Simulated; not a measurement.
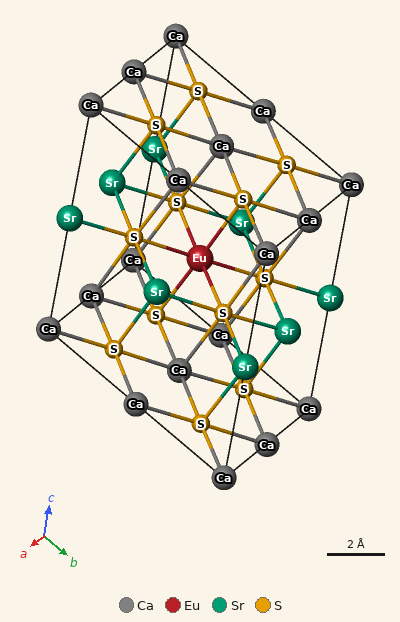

*The starting structure (ball-and-stick view of the cell of the calculation, seen slightly off an axis). An atom can appear more than once, as a periodic image.*

**Geometry relaxation, with input and output: Sr$_{3}$Ca$_{4}$EuS$_{8}$ (part 1 of 3)**

System: Sr$_{3}$Ca$_{4}$EuS$_{8}$ (16 atoms in the cell).
Method: DFT PBEsol, scalar-relativistic, plane waves, PAW, spin-polarised.

The structure derives from a Materials Project entry. It belongs to a series of runs on one base structure; here: 1 Eu, 3 Sr on the 4 sites of Eu, cell and atoms relaxed. Figures and captions count atoms from 1; the log counts them from 0 in places.

What the program printed:
```
Eu: projections on atomic orbitals take those of the free atom [Kr 4d10] 4f7 5s2 5p6 5d0 6s2, of charge +0.00 (hamiltonian.pseudopotentials.projection_atoms); the dataset's partial waves leave at most 1.0e-3 of an orbital's norm unspanned inside its sphere
Engine: dft, aarch64-unknown-linux-gnu
Pseudopotentials: kind: paw
Pseudopotential: Ca, paw, valence charge 10, recommended cutoff 420 eV (normal), Ca.paw
Pseudopotential: Eu, paw, valence charge 17, recommended cutoff 420 eV (normal), Eu.paw
Pseudopotential: Sr, paw, valence charge 10, recommended cutoff 420 eV (normal), Sr.paw
Pseudopotential: S, paw, valence charge 6, recommended cutoff 420 eV (normal), S.paw
Functional definition: PBEsol
  exchange = pbesol_x
  correlation = pbesol_c
Crystal: 16 atoms, lattice volume = 386.883 Å³
Basis set: ecut = 420 eV, 7631 PW (Γ), exchange–correlation on 120×120×120 points (8 copies of the dense FFT grid, shifted against one another)
Bands: 87, of which v1, the nominal top of the filled ones, is band 68 counted from 1 (67 counted from 0)
Symmetry: 1 space group operations
Space group: P1 (ITA 1), of the structure as read, at distance tolerance 7.3e-5 Å
Magnetic group: BNS 1.1 (UNI 1), of the structure as read, at distance tolerance 7.3e-5 Å
k-points: 36 of 64 (time reversal used)
Non-local potential: Ca, projectors of the file, l = 0: 3, l = 1: 2, l = 2: 2
Non-local potential: Eu, projectors of the file, l = 0: 3, l = 1: 2, l = 2: 2, l = 3: 3
Non-local potential: Sr, projectors of the file, l = 0: 3, l = 1: 2, l = 2: 2
Non-local potential: S, projectors of the file, l = 0: 2, l = 1: 2, l = 2: 2
PAW form: soft (Blöchl's): semilocal exchange-correlation on the pseudo side does not see the compensation charge
PAW frozen core: Ca, regenerated for the run's functional, and the local potential with it (the file was generated under x = pbe(κ = 0.804, μ = 0.2195149727645171), c = pbe(β = 0.06672455060314922))
PAW frozen core: Eu, regenerated for the run's functional, and the local potential with it (the file was generated under x = pbe(κ = 0.804, μ = 0.2195149727645171), c = pbe(β = 0.06672455060314922))
PAW frozen core: Sr, regenerated for the run's functional, and the local potential with it (the file was generated under x = pbe(κ = 0.804, μ = 0.2195149727645171), c = pbe(β = 0.06672455060314922))
PAW frozen core: S, regenerated for the run's functional, and the local potential with it (the file was generated under x = pbe(κ = 0.804, μ = 0.2195149727645171), c = pbe(β = 0.06672455060314922))
PAW one-centre angular grid: Ca, 110 points (default); XC on 64 Gauss nodes
PAW one-centre angular grid: Eu, 590 points (default); XC on 64 Gauss nodes
PAW one-centre angular grid: Sr, 110 points (default); XC on 64 Gauss nodes
PAW one-centre angular grid: S, 110 points (default); XC on 64 Gauss nodes
Initial density: superposition of atomic densities (chi_scale 0.1, normalization cell, long waves kept (reshape's long-wave potential 0.04 eV rms))
Starting moments: Σ|m| = 7 μB on 1 of 16 sites
Initial wavefunctions: pseudopotential atomic-orbital guess
Functional: x = pbesol(κ = 0.804, μ = 0.12345679012345678), c = pbesol(β = 0.046)
SCF iter   1: F=—  HF=-33430.211991 eV  |F-HF|=—  |Δ(HF+E_count)|=         —  Δρ=1.01e-1 (↑1.01e-1 ↓7.99e-2)  dr2=8.49e0  dr2_m=2.79e1  M=7.000 μB ∫|m|=7.346 μB  β_m=1.00  ethr=3.10e-3  ⟨swp⟩=13.8  Hψ=39493  notcnv=0  defer=35
preconditioner: auto → Resta (q_TF=auto, 2.289 Å⁻¹)  ε∞=5.8  [insulator: Δε(μ)=0.104 eV  Ē_g=7.262 eV  σ=0.050 eV  W_gap=0.85  n_scr=64 (ndim 8)  ℏωp=15.9 eV  f_vac=0.000  D(μ)=0.43/eV (n_scr^D=0)  ε∞_Penn≈5.8]
spin=Collinear: Resta preconditioning applied to the charge; magnetization (m = ρ↑ − ρ↓) channel mixes plain (no charge-response kernel on spin).
SCF iter   2: F=—  HF=-33423.050178 eV  |F-HF|=—  |Δ(HF+E_count)|=    7.16e0  Δρ=4.16e-2 (↑4.16e-2 ↓1.34e-2)  dr2=1.75e1  dr2_m=1.03e0  M=5.969 μB ∫|m|=6.183 μB  β_m=0.30  ethr=3.10e-3  ⟨swp⟩=3.5  Hψ=15004  notcnv=0  defer=876
preconditioner: auto → Kerker (q_TF=auto, 2.289 Å⁻¹)  [metal: Δε(μ)=0.015 eV  Ē_g=7.557 eV  σ=0.050 eV  W_gap=0.17  n_scr=64 (ndim 8)  ℏωp=15.9 eV  f_vac=0.000  D(μ)=28.61/eV (n_scr^D=330)]
spin=Collinear: Kerker preconditioning applied to the charge; magnetization (m = ρ↑ − ρ↓) channel mixes plain (no charge-response kernel on spin).
SCF iter   3: F=—  HF=-33427.149700 eV  |F-HF|=—  |Δ(HF+E_count)|=    4.10e0  Δρ=3.70e-2 (↑3.70e-2 ↓1.01e-2)  dr2=5.31e0  dr2_m=1.41e0  M=7.000 μB ∫|m|=7.215 μB  β_m=1.00  ethr=3.10e-3  ⟨swp⟩=4.1  Hψ=15543  notcnv=0  defer=729
SCF iter   4: F=—  HF=-33428.442221 eV  |F-HF|=—  |Δ(HF+E_count)|=    1.29e0  Δρ=2.58e-2 (↑2.58e-2 ↓5.79e-3)  dr2=3.14e0  dr2_m=4.73e-1  M=7.000 μB ∫|m|=7.182 μB  β_m=1.00  ethr=3.10e-3  ⟨swp⟩=4.6  Hψ=15279  notcnv=0  defer=796
SCF iter   5: F=—  HF=-33429.078711 eV  |F-HF|=—  |Δ(HF+E_count)|=   6.36e-1  Δρ=8.75e-3 (↑8.75e-3 ↓2.55e-3)  dr2=5.64e-1  dr2_m=5.69e-2  M=7.000 μB ∫|m|=7.150 μB  β_m=1.00  ethr=2.32e-3  ⟨swp⟩=4.5  Hψ=12075  notcnv=0  defer=883
SCF iter   6: F=—  HF=-33429.548810 eV  |F-HF|=—  |Δ(HF+E_count)|=   4.70e-1  Δρ=3.89e-3 (↑3.89e-3 ↓1.54e-3)  dr2=1.92e-1  dr2_m=8.50e-3  M=7.000 μB ∫|m|=7.159 μB  β_m=1.00  ethr=4.18e-4  ⟨swp⟩=3.6  Hψ=11771  notcnv=0  defer=881
SCF iter   7: F=—  HF=-33429.795667 eV  |F-HF|=—  |Δ(HF+E_count)|=   2.47e-1  Δρ=5.39e-3 (↑5.39e-3 ↓7.39e-4)  dr2=1.90e-1  dr2_m=2.10e-2  M=7.000 μB ∫|m|=7.172 μB  β_m=1.00  ethr=1.42e-4  ⟨swp⟩=3.6  Hψ=11397  notcnv=0  defer=879
SCF iter   8: F=—  HF=-33429.890825 eV  |F-HF|=—  |Δ(HF+E_count)|=   9.52e-2  Δρ=3.66e-3 (↑3.66e-3 ↓5.92e-4)  dr2=4.11e-2  dr2_m=1.44e-2  M=6.913 μB ∫|m|=7.069 μB  β_m=0.30  ethr=1.41e-4  ⟨swp⟩=3.5  Hψ=8912  notcnv=0  defer=879
SCF iter   9: F=—  HF=-33429.934483 eV  |F-HF|=—  |Δ(HF+E_count)|=   4.37e-2  Δρ=5.17e-3 (↑5.17e-3 ↓3.85e-4)  dr2=1.10e-1  dr2_m=2.53e-2  M=6.906 μB ∫|m|=7.061 μB  β_m=0.30  ethr=3.04e-5  ⟨swp⟩=2.1  Hψ=10510  notcnv=0  defer=873
SCF iter  10: F=—  HF=-33429.947403 eV  |F-HF|=—  |Δ(HF+E_count)|=   1.29e-2  Δρ=3.78e-4 (↑3.78e-4 ↓2.68e-4)  dr2=6.88e-4  dr2_m=2.44e-4  M=6.947 μB ∫|m|=7.110 μB  β_m=1.00  ethr=3.04e-5  ⟨swp⟩=2.6  Hψ=10373  notcnv=0  defer=873
SCF iter  11: F=—  HF=-33429.959668 eV  |F-HF|=—  |Δ(HF+E_count)|=   1.23e-2  Δρ=1.09e-3 (↑1.09e-3 ↓1.74e-4)  dr2=5.76e-3  dr2_m=8.87e-4  M=6.971 μB ∫|m|=7.139 μB  β_m=1.00  ethr=5.09e-7  ⟨swp⟩=2.1  Hψ=10010  notcnv=0  defer=873
SCF iter  12: F=—  HF=-33429.965282 eV  |F-HF|=—  |Δ(HF+E_count)|=   5.61e-3  Δρ=7.68e-4 (↑7.68e-4 ↓1.60e-4)  dr2=2.90e-3  dr2_m=4.10e-4  M=6.965 μB ∫|m|=7.136 μB  β_m=1.00  ethr=5.09e-7  ⟨swp⟩=2.0  Hψ=9072  notcnv=0  defer=873
SCF iter  13: F=—  HF=-33429.967140 eV  |F-HF|=—  |Δ(HF+E_count)|=   1.86e-3  Δρ=8.30e-5 (↑8.30e-5 ↓6.53e-5)  dr2=6.88e-5  dr2_m=5.33e-6  M=6.956 μB ∫|m|=7.127 μB  β_m=0.30  ethr=5.09e-7  ⟨swp⟩=2.1  Hψ=9919  notcnv=0  defer=873
Mixer restart at iter 13: flushing history
spin-set hold released at iteration 13 (site moments contracting): the magnetisation degrees of freedom join the quasi-Newton model from the next iteration; the mixer history was flushed
SCF iter  14: F=—  HF=-33429.968014 eV  |F-HF|=—  |Δ(HF+E_count)|=   8.73e-4  Δρ=1.25e-4 (↑1.25e-4 ↓5.91e-5)  dr2=4.13e-5  dr2_m=2.55e-5  M=6.952 μB ∫|m|=7.123 μB  β_m=0.52  ethr=5.10e-8  ⟨swp⟩=2.0  Hψ=9693  notcnv=0  defer=873
SCF iter  15: F=—  HF=-33429.969243 eV  |F-HF|=—  |Δ(HF+E_count)|=   1.23e-3  Δρ=8.76e-4 (↑8.76e-4 ↓5.22e-5)  dr2=3.48e-3  dr2_m=6.36e-4  M=6.972 μB ∫|m|=7.142 μB  β_m=0.25  ethr=3.06e-8  ⟨swp⟩=3.0  Hψ=10401  notcnv=0  defer=873  recentre
SCF iter  16: F=—  HF=-33429.968968 eV  |F-HF|=—  |Δ(HF+E_count)|=   2.75e-4  Δρ=2.02e-4 (↑2.02e-4 ↓3.80e-5)  dr2=1.36e-4  dr2_m=4.85e-5  M=6.950 μB ∫|m|=7.121 μB  β_m=0.34  ethr=3.06e-8  ⟨swp⟩=2.5  Hψ=11234  notcnv=0  defer=873
SCF iter  17: F=—  HF=-33429.969070 eV  |F-HF|=—  |Δ(HF+E_count)|=   1.02e-4  Δρ=8.68e-5 (↑8.68e-5 ↓1.59e-5)  dr2=3.26e-5  dr2_m=8.54e-6  M=6.952 μB ∫|m|=7.122 μB  β_m=0.42  ethr=3.06e-8  ⟨swp⟩=2.0  Hψ=8888  notcnv=0  defer=873
SCF iter  18: F=—  HF=-33429.969070 eV  |F-HF|=—  |Δ(HF+E_count)|=   3.95e-8  Δρ=8.15e-6 (↑8.15e-6 ↓6.32e-6)  dr2=1.91e-6  dr2_m=8.33e-8  M=6.953 μB ∫|m|=7.123 μB  β_m=0.71  ethr=2.42e-8  ⟨swp⟩=1.6  Hψ=5503  notcnv=0  defer=873
SCF iter  19: F=—  HF=-33429.969070 eV  |F-HF|=—  |Δ(HF+E_count)|=   3.46e-8  Δρ=1.37e-5 (↑1.37e-5 ↓3.45e-6)  dr2=1.33e-6  dr2_m=1.61e-7  M=6.953 μB ∫|m|=7.124 μB  β_m=0.85  ethr=1.42e-9  ⟨swp⟩=2.0  Hψ=7873  notcnv=0  defer=873
SCF iter  20: F=—  HF=-33429.969069 eV  |F-HF|=—  |Δ(HF+E_count)|=   2.44e-7  Δρ=5.32e-6 (↑5.32e-6 ↓1.70e-6)  dr2=2.14e-7  dr2_m=3.00e-8  M=6.953 μB ∫|m|=7.124 μB  β_m=0.87  ethr=9.85e-10  ⟨swp⟩=2.3  Hψ=9296  notcnv=0  defer=873
SCF iter  21: F=-33429.969069 eV  HF=-33429.969069 eV  |F-HF|=3.67e-8  |Δ(HF+E_count)|=   4.40e-8  Δρ=3.05e-6 (↑3.05e-6 ↓7.85e-7)  dr2=4.58e-8  dr2_m=7.69e-9  M=6.953 μB ∫|m|=7.124 μB  ethr=7.41e-11  ⟨swp⟩=21.5  Hψ=44671  notcnv=0
SCF 1 converged in 21 iterations: F = -33429.969069 eV  dr2 = 4.58e-8
  greatest PAW one-centre occupation: 1.000 electrons in one spin orbital (limit 2), on the Eu atom at site 4 (counted from 0), in its partial waves of l = 0
relax step   1: F+E_penalty+E_count = -33429.96906936 eV  Δ(F+E_penalty+E_count) = +0.000e0 eV  max|allowed force component| = 5.953e-1 eV/Å  Δτ_max = 0.0000 Å  P = +0.215 GPa  Ω = 386.883 Å³  (21 SCF iters, dr2 threshold 1.00e-7 eV, accepted)
Crystal: 16 atoms, lattice volume = 388.713 Å³
Initial density: handed on by an earlier stage of this run
Starting moments: Σ|m| = 7 μB on 1 of 16 sites; this step starts from the density that it was given
Initial wavefunctions: those handed on with the density
iter 1 solved again at ethr=3.37e-4 eV; its pass at ethr=3.10e-3 eV (dr2=4.55e-1 eV) is discarded
SCF iter   1: F=—  HF=-33429.610174 eV  |F-HF|=—  |Δ(HF+E_count)|=         —  Δρ=1.77e-2 (↑1.77e-2 ↓1.27e-2)  dr2=6.41e-1  dr2_m=7.21e-1  M=6.872 μB ∫|m|=7.027 μB  β_m=0.30  ethr=3.37e-4  ⟨swp⟩=3.8  Hψ=34980  notcnv=0  defer=3
eigensolver tolerance schedule calibrated: the retry pair's looser diagonalisation under-reported the residual by θ = 0.29 (0.30/decade); ethr = c·dr2/N_el runs at the constant in force after the calibration composes with the one it found (an armed cap, an earlier calibration), c = 1.1e-2
preconditioner: auto → Kerker (q_TF=auto, 2.287 Å⁻¹)  [metal: Δε(μ)=0.005 eV  Ē_g=10.363 eV  σ=0.050 eV  W_gap=0.06  n_scr=64 (ndim 8)  ℏωp=17.8 eV  f_vac=0.000  D(μ)=9.89/eV (n_scr^D=58)]
spin=Collinear: Kerker preconditioning applied to the charge; magnetization (m = ρ↑ − ρ↓) channel mixes plain (no charge-response kernel on spin).
SCF iter   2: F=—  HF=-33429.787534 eV  |F-HF|=—  |Δ(HF+E_count)|=   1.77e-1  Δρ=1.51e-2 (↑1.51e-2 ↓9.25e-3)  dr2=7.34e-1  dr2_m=4.43e-1  M=7.000 μB ∫|m|=7.179 μB  β_m=0.30  ethr=5.23e-5  ⟨swp⟩=4.6  Hψ=16193  notcnv=0  defer=360
preconditioner: auto → Resta (q_TF=auto, 2.287 Å⁻¹)  ε∞=3.8  [insulator: Δε(μ)=0.265 eV  Ē_g=10.733 eV  σ=0.050 eV  W_gap=1.00  n_scr=64 (ndim 8)  ℏωp=18.1 eV  f_vac=0.000  D(μ)=0.00/eV (n_scr^D=0)  ε∞_Penn≈3.8]
spin=Collinear: Resta preconditioning applied to the charge; magnetization (m = ρ↑ − ρ↓) channel mixes plain (no charge-response kernel on spin).
SCF iter   3: F=—  HF=-33429.794743 eV  |F-HF|=—  |Δ(HF+E_count)|=   7.21e-3  Δρ=1.81e-2 (↑1.81e-2 ↓7.35e-3)  dr2=1.24e0  dr2_m=4.27e-1  M=6.727 μB ∫|m|=6.883 μB  β_m=0.10  ethr=5.23e-5  ⟨swp⟩=3.6  Hψ=12359  notcnv=0  defer=850
SCF iter   4: F=—  HF=-33429.810004 eV  |F-HF|=—  |Δ(HF+E_count)|=   1.53e-2  Δρ=9.02e-3 (↑9.02e-3 ↓5.42e-3)  dr2=2.59e-1  dr2_m=1.55e-1  M=7.000 μB ∫|m|=7.167 μB  β_m=0.32  ethr=5.23e-5  ⟨swp⟩=3.1  Hψ=11789  notcnv=0  defer=839
SCF iter   5: F=—  HF=-33429.833129 eV  |F-HF|=—  |Δ(HF+E_count)|=   2.31e-2  Δρ=2.45e-3 (↑2.45e-3 ↓1.82e-3)  dr2=2.14e-2  dr2_m=1.31e-2  M=6.907 μB ∫|m|=7.071 μB  β_m=0.43  ethr=2.11e-5  ⟨swp⟩=2.8  Hψ=10797  notcnv=0  defer=839
SCF iter   6: F=—  HF=-33429.837181 eV  |F-HF|=—  |Δ(HF+E_count)|=   4.05e-3  Δρ=1.32e-3 (↑1.32e-3 ↓4.63e-4)  dr2=8.80e-3  dr2_m=1.93e-3  M=6.909 μB ∫|m|=7.074 μB  β_m=0.37  ethr=1.75e-6  ⟨swp⟩=2.1  Hψ=10857  notcnv=0  defer=837
SCF iter   7: F=—  HF=-33429.837364 eV  |F-HF|=—  |Δ(HF+E_count)|=   1.83e-4  Δρ=1.52e-3 (↑1.52e-3 ↓9.60e-5)  dr2=1.15e-2  dr2_m=2.08e-3  M=6.908 μB ∫|m|=7.074 μB  β_m=0.43  ethr=7.18e-7  ⟨swp⟩=2.2  Hψ=10349  notcnv=0  defer=849
SCF iter   8: F=—  HF=-33429.836923 eV  |F-HF|=—  |Δ(HF+E_count)|=   4.41e-4  Δρ=9.00e-4 (↑9.00e-4 ↓6.33e-5)  dr2=3.95e-3  dr2_m=7.39e-4  M=6.911 μB ∫|m|=7.077 μB  β_m=0.66  ethr=7.18e-7  ⟨swp⟩=1.5  Hψ=5638  notcnv=0  defer=849
SCF iter   9: F=—  HF=-33429.836716 eV  |F-HF|=—  |Δ(HF+E_count)|=   2.08e-4  Δρ=2.60e-4 (↑2.60e-4 ↓1.29e-5)  dr2=3.11e-4  dr2_m=6.07e-5  M=6.917 μB ∫|m|=7.081 μB  β_m=0.60  ethr=3.22e-7  ⟨swp⟩=2.0  Hψ=8396  notcnv=0  defer=849
SCF iter  10: F=—  HF=-33429.836689 eV  |F-HF|=—  |Δ(HF+E_count)|=   2.63e-5  Δρ=8.35e-5 (↑8.35e-5 ↓7.01e-6)  dr2=2.90e-5  dr2_m=6.13e-6  M=6.919 μB ∫|m|=7.082 μB  β_m=0.50  ethr=2.53e-8  ⟨swp⟩=2.1  Hψ=9223  notcnv=0  defer=849
SCF iter  11: F=—  HF=-33429.836687 eV  |F-HF|=—  |Δ(HF+E_count)|=   1.85e-6  Δρ=2.47e-5 (↑2.47e-5 ↓4.56e-6)  dr2=2.88e-6  dr2_m=5.33e-7  M=6.920 μB ∫|m|=7.083 μB  β_m=0.61  ethr=2.36e-9  ⟨swp⟩=2.0  Hψ=9433  notcnv=0  defer=849
SCF iter  12: F=-33429.836687 eV  HF=-33429.836687 eV  |F-HF|=2.65e-9  |Δ(HF+E_count)|=   6.88e-8  Δρ=1.87e-6 (↑1.87e-6 ↓1.21e-6)  dr2=3.04e-8  dr2_m=4.13e-9  M=6.920 μB ∫|m|=7.083 μB  ethr=1.30e-10  ⟨swp⟩=16.9  Hψ=35971  notcnv=0
SCF 2 converged in 12 iterations: F = -33429.836687 eV  dr2 = 3.04e-8
relax step   2: F+E_penalty+E_count = -33429.83668735 eV  Δ(F+E_penalty+E_count) = +1.324e-1 eV  max|allowed force component| = 7.690e-1 eV/Å  Δτ_max = 0.1673 Å  P = -0.039 GPa  Ω = 388.713 Å³  energy of the carried Pulay correction = -1.141e-4 eV  (12 SCF iters, dr2 threshold 1.60e-6 eV, rejected (line search))
Crystal: 16 atoms, lattice volume = 387.437 Å³
iter 1 solved again at ethr=1.68e-4 eV; its pass at ethr=3.10e-3 eV (dr2=2.26e-1 eV) is discarded
```

Cost: the PBEsol cell relaxation behind this (16 atoms in its input) took 4 min of wall time on 8 threads of Arm Neoverse V2, with a peak memory of 2.8 GiB. Launch command: `dft run input.yaml --threads 8 --pin off --max-ram 14336MiB --backend cpu --events-out ev --progress --plain --runs-dir out`. The host was shared, and the program was a development build.
